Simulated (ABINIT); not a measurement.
# BaF₂: electron bands

Frankdicksonite (BaF₂) in the cubic space group Fm3̄m; a = 6.200 Å. The plot shows bands computed with LDA in ABINIT (a plane-wave cutoff of 980 eV). Dots are the computed points. Zero is the top of the valence band.

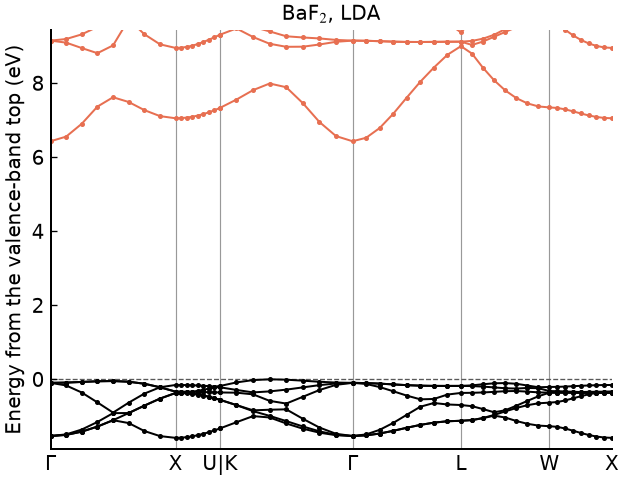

Along this path the valence-band top lies between K and Γ (about 37 % of the way from K) and the conduction-band bottom at Γ. The gap between them is 6.43 eV and indirect; the smallest vertical gap is 6.53 eV, at Γ. The top valence bands (6 of them) reach down to −1.6 eV. LDA as a rule gives too small a gap, so the measured one is probably larger. Spin–orbit coupling isn't included.

| point | highest filled (eV) | lowest empty (eV) | difference (eV) |
| --- | --- | --- | --- |
| Γ | −0.10 | 6.43 | 6.53 |
| X | −0.15 | 7.05 | 7.20 |
| U | −0.18 | 7.33 | 7.51 |
| K | −0.18 | 7.33 | 7.51 |
| L | −0.18 | 9.00 | 9.18 |
| W | −0.21 | 7.34 | 7.55 |

Wall times in the study that this comes from, which may hold more runs than are used here (ABINIT, LDA, BaF2, 3 atoms, cutoff 36 Ha), all on 4 MPI ranks of Arm Neoverse V2, shared host:

| run | k-mesh | wall time |
| --- | --- | --- |
| SCF | 6×6×6 | 9.9 s |
| bands | – | 13 s |

Each time is that of one step. Some steps read the files of earlier runs, which need not all be listed here.
